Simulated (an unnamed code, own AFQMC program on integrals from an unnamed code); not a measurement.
# SiCO (singlet): quantum Monte Carlo beside coupled cluster at scale of all distances = 2.028, cc-pVDZ

Aim: compute SiCO (singlet) with auxiliary-field quantum Monte Carlo on the same integrals as coupled cluster, and set the energies side by side.

The runs use the unnamed code, Gaussian basis, and an in-house AFQMC program on its integrals; all values are calculated; cc-pVDZ, frozen cores.

To be run: PBE (unrestricted); r2SCAN (unrestricted); PBE0 (unrestricted); B3LYP (unrestricted); wB97M-V (unrestricted); B2PLYP (unrestricted); CCSD(T) on RHF; CCSDT(Q) on RHF; Phaseless AFQMC, single-determinant trial on RHF; UHF; CCSD(T) on UHF; Phaseless AFQMC, CISD trial on UHF; Phaseless AFQMC, single-determinant trial on UHF.

6 further runs of the same task are left out: 2 for a known fault of the program, 4 that didn't finish. Runs told in other sessions of the task aren't counted.

### Step 1. The geometry

The geometry derives from a PBE0/def2-TZVP stationary point (not a proven minimum). All distances are scaled together.

3 atoms, charge 0, spin multiplicity 1.

Atoms are counted from 1 here; the program's logs count them from 0.

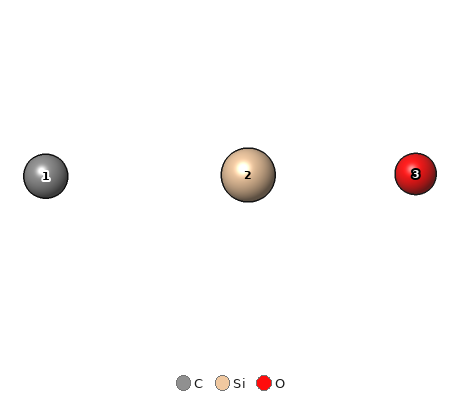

The structure; carbon grey, silicon light orange, oxygen red; atoms are numbered from 1 in the order of the file.

### Step 2. PBE (unrestricted)

Contents of in.yaml:

```yaml
crystal:
  periodic: [false, false, false]
  atoms:
    - {symbol: C, position_ang: [0.000000, 0.000000, 3.499787]}
    - {symbol: Si, position_ang: [0.000000, 0.000000, -0.214292]}
    - {symbol: O, position_ang: [0.000000, 0.000000, -3.285495]}
basis:
  gaussian: {orbitals: cc-pVDZ}
magnetization: {spin_polarized: true, initial_magnetization: 0}
hamiltonian: {xc: {name: PBE}}
output: {orbitals: {seedname: orbitals}}
```

Run with:

```
dft run in.yaml --threads 1 --pin off --events-out ev --progress --plain --max-ram 1382MiB
```

The program printed, cut to the lines that bear on the results:

```text
Functional definition: PBE
  name "PBE"
  cite "Perdew, Burke & Ernzerhof, Phys. Rev. Lett. 77, 3865 (1996) doi:10.1103/PhysRevLett.77.3865"
  parent pbe
[...]
553 factors; their error is unknown
[...]
mean field -10939.83411386 eV, -402.0314883986 hartree, gradient 2.0e-6 eV, S^2 2.476310; 34 other end points of the search recorded, 0 dependent functions left out
reference -10939.83414144 eV, -402.0314894119 hartree; 14, 14 occupied and 32, 32 virtual orbitals, 553 factors
Total energy: -10939.83414144 eV, -402.0314894119 hartree
```

Wall time 24 s (1 thread of Intel Xeon Platinum 8559C (Emerald Rapids), shared host).

From the report: ⟨S²⟩ of the determinant 2.476 (pure singlet: 0.00). The determinant of PBE (⟨S²⟩ 2.48) is far from a pure spin state, so its energy mixes those of several spin states; that is harmless only where they are near-degenerate.

### Step 3. r2SCAN (unrestricted)

in.yaml, as its differences from that of step 2:

```diff
@@ -9,3 +9,2 @@
 magnetization: {spin_polarized: true, initial_magnetization: 0}
-hamiltonian: {xc: {name: PBE}}
-output: {orbitals: {seedname: orbitals}}
+hamiltonian: {xc: {name: r2SCAN}}
```

Same command.

The program printed, cut to the lines that bear on the results:

```text
Functional definition: r2SCAN
  name "r2SCAN"
  cite "Furness, Kaplan, Ning, Perdew & Sun, J. Phys. Chem. Lett. 11, 8208 (2020) doi:10.1021/acs.jpclett.0c02405"
  cite "Furness, Kaplan, Ning, Perdew & Sun, J. Phys. Chem. Lett. 11, 9248 (2020) doi:10.1021/acs.jpclett.0c03077"
  parent r2scan
[...]
553 factors; their error is unknown
[...]
mean field -10945.02106829 eV, -402.2221054580 hartree, gradient 1.7e-6 eV, S^2 2.586309; 39 other end points of the search recorded, 0 dependent functions left out
reference -10945.02107720 eV, -402.2221057855 hartree; 14, 14 occupied and 32, 32 virtual orbitals, 553 factors
Total energy: -10945.02107720 eV, -402.2221057855 hartree
```

It took 1.8 min on 1 thread of Intel Xeon Platinum 8559C (Emerald Rapids), shared host.

From the report: ⟨S²⟩ of the determinant 2.586 (pure singlet: 0.00). The determinant of r2SCAN (⟨S²⟩ 2.59) is far from a pure spin state, so its energy mixes those of several spin states; that is harmless only where they are near-degenerate.

### Step 4. PBE0 (unrestricted)

in.yaml, as its differences from that of step 3:

```diff
@@ -9,2 +9,3 @@
 magnetization: {spin_polarized: true, initial_magnetization: 0}
-hamiltonian: {xc: {name: r2SCAN}}
+hamiltonian: {xc: {name: PBE0}}
+output: {orbitals: {seedname: orbitals}}
```

The command is unchanged.

The program printed, cut to the lines that bear on the results:

```text
Functional definition: PBE0
  name "PBE0"
  cite "Adamo & Barone, J. Chem. Phys. 110, 6158 (1999) doi:10.1063/1.478522"
  cite "Perdew, Burke & Ernzerhof, Phys. Rev. Lett. 77, 3865 (1996) doi:10.1103/PhysRevLett.77.3865"
  parent pbe
[...]
449 factors; integrals over basis functions are off by at most 9.8e-4 eV
[...]
mean field -10940.51268605 eV, -402.0564254664 hartree, gradient 4.5e-6 eV, S^2 2.701043; 42 other end points of the search recorded, 0 dependent functions left out
reference -10940.51270673 eV, -402.0564262266 hartree; 14, 14 occupied and 32, 32 virtual orbitals, 449 factors
Total energy: -10940.51270673 eV, -402.0564262266 hartree
```

It took 40 s on 1 thread of Intel Xeon Platinum 8559C (Emerald Rapids), shared host.

From the report: ⟨S²⟩ of the determinant 2.701 (pure singlet: 0.00). The determinant of PBE0 (⟨S²⟩ 2.70) is far from a pure spin state, so its energy mixes those of several spin states; that is harmless only where they are near-degenerate.

### Step 5. B3LYP (unrestricted)

in.yaml, as its differences from that of step 4:

```diff
@@ -9,3 +9,2 @@
 magnetization: {spin_polarized: true, initial_magnetization: 0}
-hamiltonian: {xc: {name: PBE0}}
-output: {orbitals: {seedname: orbitals}}
+hamiltonian: {xc: {name: B3LYP}}
```

Same command.

The program printed, cut to the lines that bear on the results:

```text
Functional definition: B3LYP
  name "B3LYP"
  cite "Stephens, Devlin, Chabalowski & Frisch, J. Phys. Chem. 98, 11623 (1994) doi:10.1021/j100096a001"
  cite "Becke, Phys. Rev. A 38, 3098 (1988) doi:10.1103/PhysRevA.38.3098"
  cite "Lee, Yang & Parr, Phys. Rev. B 37, 785 (1988) doi:10.1103/PhysRevB.37.785"
  cite "Vosko, Wilk & Nusair, Can. J. Phys. 58, 1200 (1980) doi:10.1139/p80-159"
[...]
449 factors; integrals over basis functions are off by at most 9.8e-4 eV
[...]
mean field -10948.02714789 eV, -402.3325768456 hartree, gradient 1.5e-6 eV, S^2 2.621241; 23 other end points of the search recorded, 0 dependent functions left out
reference -10948.02734201 eV, -402.3325839793 hartree; 14, 14 occupied and 32, 32 virtual orbitals, 449 factors
Total energy: -10948.02734201 eV, -402.3325839793 hartree
```

Run time: 19 s. Hardware: 1 thread of Intel Xeon Platinum 8559C (Emerald Rapids), shared host.

From the report: ⟨S²⟩ of the determinant 2.621 (pure singlet: 0.00). The determinant of B3LYP (⟨S²⟩ 2.62) is far from a pure spin state, so its energy mixes those of several spin states; that is harmless only where they are near-degenerate.

### Step 6. wB97M-V (unrestricted)

in.yaml, as its differences from that of step 5:

```diff
@@ -9,2 +9,3 @@
 magnetization: {spin_polarized: true, initial_magnetization: 0}
-hamiltonian: {xc: {name: B3LYP}}
+hamiltonian: {xc: {name: wB97M-V}}
+output: {orbitals: {seedname: orbitals}}
```

Launched as before.

The program printed, cut to the lines that bear on the results:

```text
Functional definition: wB97M-V
  name "wB97M-V"
  cite "Mardirossian & Head-Gordon, J. Chem. Phys. 144, 214110 (2016) doi:10.1063/1.4952647"
  cite "Becke, J. Chem. Phys. 107, 8554 (1997) doi:10.1063/1.475007"
  cite "Vydrov & Van Voorhis, J. Chem. Phys. 133, 244103 (2010) doi:10.1063/1.3521275"
  # Of w^i u^j: cxij and so on, Table III.
[...]
  gx(w, u) = 1 - cx + cx01*u + cx10*w
  gss(w, u) = css00 + css04*u^4 + css10*w + css20*w^2 + css43*w^4*u^3
  gos(w, u) = cos00 + cos10*w + (cos20 + cos21*u)*w^2 + (cos60 + cos61*u)*w^6
[...]
      + integral(e_c_pw_mod_opposite_spin*gos(b97_w_opposite, b97_u_opposite)) + vv10(b, c)
449 factors; integrals over basis functions are off by at most 9.8e-4 eV
127 factors; integrals over basis functions are off by at most 6.3e-5 eV
[...]
mean field -10945.74800641 eV, -402.2488199409 hartree, gradient 4.8e-6 eV, S^2 2.692248; 23 other end points of the search recorded, 0 dependent functions left out
reference -10945.74803807 eV, -402.2488211046 hartree; 14, 14 occupied and 32, 32 virtual orbitals, 449 factors
Total energy: -10945.74803807 eV, -402.2488211046 hartree
```

Run time: 78 s. Hardware: 1 thread of Intel Xeon Platinum 8559C (Emerald Rapids), shared host.

From the report: ⟨S²⟩ of the determinant 2.692 (pure singlet: 0.00). The determinant of wB97M-V (⟨S²⟩ 2.69) is far from a pure spin state, so its energy mixes those of several spin states; that is harmless only where they are near-degenerate.

### Step 7. B2PLYP (unrestricted)

in.yaml, as its differences from that of step 6:

```diff
@@ -9,3 +9,3 @@
 magnetization: {spin_polarized: true, initial_magnetization: 0}
-hamiltonian: {xc: {name: wB97M-V}}
-output: {orbitals: {seedname: orbitals}}
+hamiltonian: {xc: {name: B2PLYP}}
+correlation: {electrons: outside_noble_gas}
```

Launched as before.

The program printed, cut to the lines that bear on the results:

```text
Functional definition: B2PLYP
  name "B2PLYP"
  cite "Grimme, J. Chem. Phys. 124, 034108 (2006) doi:10.1063/1.2148954"
  cite "Becke, Phys. Rev. A 38, 3098 (1988) doi:10.1103/PhysRevA.38.3098"
  cite "Lee, Yang & Parr, Phys. Rev. B 37, 785 (1988) doi:10.1103/PhysRevB.37.785"
[...]
449 factors; integrals over basis functions are off by at most 9.8e-4 eV
[...]
mean field -10939.46549739 eV, -402.0179419931 hartree, gradient 1.3e-6 eV, S^2 2.847501; 33 other end points of the search recorded, 0 dependent functions left out
7 core orbitals not correlated: weight in the atoms' cores, before any rotation towards them, 1.000 or more for the frozen orbitals, at most 0.000 for the correlated occupied ones
reference -10939.46562089 eV, -402.0179465315 hartree; 7, 7 occupied and 32, 32 virtual orbitals, 449 factors
second order -6.93231075 eV of doubles, -0.00000000 eV of singles
Total energy: -10941.33734479 eV, -402.0867311163 hartree
```

Wall time 35 s (1 thread of Intel Xeon Platinum 8559C (Emerald Rapids), shared host).

From the report: ⟨S²⟩ of the determinant 2.848 (pure singlet: 0.00). The determinant of B2PLYP (⟨S²⟩ 2.85) is far from a pure spin state, so its energy mixes those of several spin states; that is harmless only where they are near-degenerate.

### Step 8. CCSD(T) on RHF

in.yaml, as its differences from that of step 7:

```diff
@@ -8,4 +8,3 @@
   gaussian: {orbitals: cc-pVDZ}
-magnetization: {spin_polarized: true, initial_magnetization: 0}
-hamiltonian: {xc: {name: B2PLYP}}
-correlation: {electrons: outside_noble_gas}
+magnetization: {spin_polarized: false}
+correlation: {method: ccsd_t, electrons: outside_noble_gas, hamiltonian_folder: ham}
```

The command is unchanged.

The program printed, cut to the lines that bear on the results:

```text
Functional definition: HF
  name "HF"
  cite "Fock, Z. Phys. 61, 126 (1930) doi:10.1007/BF01340294"
  parent pbe
[...]
449 factors; integrals over basis functions are off by at most 9.8e-4 eV
[...]
mean field -10913.77716767 eV, -401.0739132880 hartree, gradient 6.3e-7 eV, S^2 0.000000; 34 other end points of the search recorded, 0 dependent functions left out; unrestricted orbitals would lower it
[...]
determinant -10913.77716767 eV, -401.0739132880 hartree, with singles and doubles -10923.01135687 eV, -401.4132634821 hartree
determinant -10913.47349550 eV, -401.0627535415 hartree, with singles and doubles -10922.42425142 eV, -401.3916877546 hartree
determinant -10913.39228579 eV, -401.0597691399 hartree, with singles and doubles -10922.78206253 eV, -401.4048370703 hartree
determinant -10913.30047258 eV, -401.0563950665 hartree, with singles and doubles -10922.24406767 eV, -401.3850661239 hartree
[...]
determinant -10913.77716767 eV, -401.0739132880 hartree, with no singles and doubles
determinant -10913.39228579 eV, -401.0597691399 hartree, with singles and doubles -10922.81151381 eV, -401.4059193848 hartree
unrestricted determinant -10920.51018475 eV, -401.3213471020 hartree, S^2 3.0381
7 core orbitals not correlated: weight in the atoms' cores, before any rotation towards them, 1.000 or more for the frozen orbitals, at most 0.000 for the correlated occupied ones
reference -10913.39228579 eV, -401.0597691399 hartree; 7, 7 occupied and 32, 32 virtual orbitals, 449 factors
second order -7.11650701 eV of doubles, -0.00000000 eV of singles
cycle   1  -9.41923006 eV  change   -2.1e-6 eV  update   8.7e-6
[...]
cycle   8  -9.41923891 eV  change   -2.0e-6 eV  update   5.2e-6
perturbative correction -0.48723479 eV, -0.0179055484 hartree
WARN: in the space of 9 natural orbitals, full CI finds another state of this spin 4.580 eV below this run's state, or below the method's energy where it doesn't find this run's state
Total energy: -10923.29875950 eV, -401.4238253337 hartree
```

It took 20 s on 1 thread of Intel Xeon Platinum 8559C (Emerald Rapids), shared host.

From the report: correlation -9.9065 eV; T1 0.045; largest double amplitude 0.31. The report marks this result as in doubt.

This run also writes the integrals to the folder ham.

### Step 9. CCSDT(Q) on RHF

in.yaml, as its differences from that of step 8:

```diff
@@ -9,2 +9,2 @@
 magnetization: {spin_polarized: false}
-correlation: {method: ccsd_t, electrons: outside_noble_gas, hamiltonian_folder: ham}
+correlation: {method: ccsdt_q, electrons: outside_noble_gas}
```

Launched as before.

The program printed:

```text
Functional definition: HF
  name "HF"
  cite "Fock, Z. Phys. 61, 126 (1930) doi:10.1007/BF01340294"
  parent pbe
  exchange = exact_x
  correlation = 0
775 factors; integrals over basis functions are off by at most 1.2e-7 eV
mean field evaluation 1: about -10888.5780 eV, gradient 7.0e1 eV
mean field evaluation 2: about -10888.5789 eV, gradient 7.0e1 eV
mean field evaluation 4: about -10886.6397 eV, gradient 5.5e1 eV
mean field evaluation 8: about -10911.6896 eV, gradient 9.4e0 eV
mean field evaluation 16: about -10913.3923 eV, gradient 3.4e-6 eV
mean field evaluation 32: about -10913.7773 eV, gradient 3.3e-4 eV
mean field evaluation 64: about -10911.8575 eV, gradient 1.2e1 eV
mean field evaluation 96: about -10913.7773 eV, gradient 3.0e-5 eV
mean field evaluation 128: about -10912.9833 eV, gradient 4.8e0 eV
mean field evaluation 160: about -10913.7772 eV, gradient 5.1e-2 eV
mean field evaluation 192: about -10913.4691 eV, gradient 1.6e0 eV
mean field evaluation 224: about -10913.6210 eV, gradient 5.2e-1 eV
mean field evaluation 256: about -10913.7762 eV, gradient 7.5e-2 eV
mean field evaluation 288: about -10909.5295 eV, gradient 1.8e1 eV
mean field evaluation 320: about -10913.7687 eV, gradient 2.7e-1 eV
mean field evaluation 352: about -10912.7755 eV, gradient 4.3e-1 eV
mean field evaluation 384: about -10912.9322 eV, gradient 4.2e0 eV
mean field evaluation 416: about -10913.3006 eV, gradient 6.7e-4 eV
mean field evaluation 448: about -10913.1265 eV, gradient 3.9e-1 eV
mean field evaluation 480: about -10912.7447 eV, gradient 3.8e-1 eV
mean field evaluation 512: about -10912.7173 eV, gradient 1.9e0 eV
mean field evaluation 544: about -10912.1048 eV, gradient 2.6e0 eV
mean field evaluation 576: about -10912.9297 eV, gradient 1.2e-1 eV
mean field evaluation 608: about -10913.2243 eV, gradient 3.5e-3 eV
mean field evaluation 640: about -10912.8524 eV, gradient 1.3e-1 eV
mean field evaluation 672: about -10912.7265 eV, gradient 5.9e0 eV
mean field evaluation 704: about -10913.3006 eV, gradient 7.3e-3 eV
mean field evaluation 736: about -10912.9298 eV, gradient 2.9e-2 eV
mean field evaluation 768: about -10913.4624 eV, gradient 1.1e0 eV
mean field evaluation 800: about -10913.2738 eV, gradient 6.6e-3 eV
mean field evaluation 832: about -10912.7458 eV, gradient 1.9e-1 eV
mean field evaluation 864: about -10913.4044 eV, gradient 1.3e0 eV
mean field evaluation 896: about -10899.6482 eV, gradient 1.1e1 eV
mean field evaluation 928: about -10912.1348 eV, gradient 4.1e-2 eV
mean field evaluation 960: about -10912.8510 eV, gradient 3.3e-2 eV
mean field evaluation 992: about -10913.4736 eV, gradient 2.1e-6 eV
mean field evaluation 1024: about -10913.1259 eV, gradient 3.9e-3 eV
mean field evaluation 1056: about -10912.8510 eV, gradient 2.0e-3 eV
mean field evaluation 1088: about -10913.1035 eV, gradient 4.4e0 eV
mean field evaluation 1120: about -10913.0344 eV, gradient 1.1e-1 eV
mean field evaluation 1152: about -10912.7455 eV, gradient 4.4e-3 eV
mean field evaluation 1184: about -10913.3006 eV, gradient 1.4e-2 eV
mean field evaluation 1216: about -10912.1194 eV, gradient 1.1e1 eV
mean field evaluation 1248: about -10912.9299 eV, gradient 4.8e-4 eV
mean field evaluation 1280: about -10912.1348 eV, gradient 3.1e-4 eV
mean field evaluation 1312: about -10899.2899 eV, gradient 1.8e1 eV
mean field evaluation 1344: about -10913.1259 eV, gradient 1.5e-4 eV
mean field evaluation 1376: about -10912.1337 eV, gradient 4.3e-1 eV
mean field evaluation 1408: about -10913.7204 eV, gradient 2.6e0 eV
mean field evaluation 1440: about -10910.9774 eV, gradient 2.8e1 eV
mean field evaluation 1472: about -10913.4736 eV, gradient 9.7e-4 eV
mean field evaluation 1504: about -10911.4964 eV, gradient 2.7e1 eV
mean field evaluation 1536: about -10891.0539 eV, gradient 6.2e1 eV
mean field evaluation 1568: about -10912.8510 eV, gradient 1.6e-3 eV
mean field evaluation 1600: about -10912.1346 eV, gradient 2.4e-1 eV
mean field evaluation 1632: about -10913.2983 eV, gradient 3.4e-1 eV
mean field evaluation 1664: about -10912.8510 eV, gradient 1.2e-2 eV
mean field evaluation 1696: about -10913.3006 eV, gradient 2.2e-2 eV
mean field evaluation 1728: about -10913.2738 eV, gradient 6.9e-3 eV
mean field evaluation 1760: about -10912.7452 eV, gradient 1.6e-1 eV
mean field evaluation 1792: about -10913.7773 eV, gradient 5.3e-3 eV
mean field evaluation 1824: about -10912.7466 eV, gradient 1.3e-1 eV
mean field evaluation 1856: about -10912.7460 eV, gradient 1.2e-1 eV
mean field evaluation 1888: about -10913.2969 eV, gradient 3.6e-1 eV
mean field evaluation 1920: about -10899.8051 eV, gradient 1.9e1 eV
mean field evaluation 1952: about -10912.7307 eV, gradient 1.3e0 eV
mean field evaluation 1984: about -10912.8507 eV, gradient 2.1e-1 eV
mean field evaluation 2016: about -10913.2996 eV, gradient 3.2e-2 eV
mean field -10913.77725188 eV, -401.0739163825 hartree, gradient 6.4e-7 eV, S^2 0.000000; 36 other end points of the search recorded, 0 dependent functions left out; unrestricted orbitals would lower it
[... 22 lines left out ...]
determinant -10913.77725188 eV, -401.0739163825 hartree, with singles and doubles -10923.01148197 eV, -401.4132680793 hartree
determinant -10913.47360324 eV, -401.0627575010 hartree, with singles and doubles -10922.42440983 eV, -401.3916935759 hartree
determinant -10913.39234112 eV, -401.0597711733 hartree, with singles and doubles -10922.78216153 eV, -401.4048407085 hartree
determinant -10913.30056858 eV, -401.0563985946 hartree, with singles and doubles -10922.24422467 eV, -401.3850718935 hartree
determinant -10913.27383117 eV, -401.0554160128 hartree, with singles and doubles -10922.34418697 eV, -401.3887454402 hartree
determinant -10913.22434906 eV, -401.0535975787 hartree, with singles and doubles -10922.16981552 eV, -401.3823374078 hartree
determinant -10913.12594889 eV, -401.0499814392 hartree, with singles and doubles -10922.17526068 eV, -401.3825375136 hartree
determinant -10913.11392991 eV, -401.0495397500 hartree, with singles and doubles -10922.26531646 eV, -401.3858470024 hartree
determinant -10913.03289463 eV, -401.0465617583 hartree, with singles and doubles -10922.24400415 eV, -401.3850637896 hartree
determinant -10912.92986043 eV, -401.0427753215 hartree, with singles and doubles -10922.11837327 eV, -401.3804469401 hartree
determinant -10912.85096207 eV, -401.0398758601 hartree, with singles and doubles -10922.09670218 eV, -401.3796505421 hartree
determinant -10912.74611721 eV, -401.0360228826 hartree, with singles and doubles -10921.94156238 eV, -401.3739492594 hartree
determinant -10912.74596338 eV, -401.0360172295 hartree, with singles and doubles -10921.94234665 eV, -401.3739780811 hartree
determinant -10912.74561608 eV, -401.0360044662 hartree, with singles and doubles -10921.94409897 eV, -401.3740424775 hartree
determinant -10912.74546201 eV, -401.0359988043 hartree, with singles and doubles -10921.94486863 eV, -401.3740707620 hartree
determinant -10912.13482925 eV, -401.0135584643 hartree, with singles and doubles -10921.76133968 eV, -401.3673261975 hartree
determinant -10913.77725188 eV, -401.0739163825 hartree, with singles and doubles -10923.00350012 eV, -401.4129747517 hartree
determinant -10913.39234112 eV, -401.0597711733 hartree, with singles and doubles -10922.81160751 eV, -401.4059228282 hartree
unrestricted determinant -10920.51029424 eV, -401.3213511257 hartree, S^2 3.0381
7 core orbitals not correlated: weight in the atoms' cores, before any rotation towards them, 1.000 or more for the frozen orbitals, at most 0.000 for the correlated occupied ones
[... 1 line left out ...]
second order -7.00391853 eV of doubles, -0.00000000 eV of singles
[... 353 lines left out ...]
the amplitudes didn't converge, or were refused; trying again from the screening CCSD amplitudes
[... 340 lines left out ...]
Error: not converged in 300 cycles: update norm 2.459e-2, energy change 1.044e-4 eV, smallest ratio of the change in the update to the step in singles and doubles: 1.6e-2
```

Run time: 3.3 min. Hardware: 1 thread of Intel Xeon Platinum 8559C (Emerald Rapids), shared host; peak memory 0.4 GiB.

The run did not converge; it gives no energy for the table.

(Continued in part 2 of 2.)
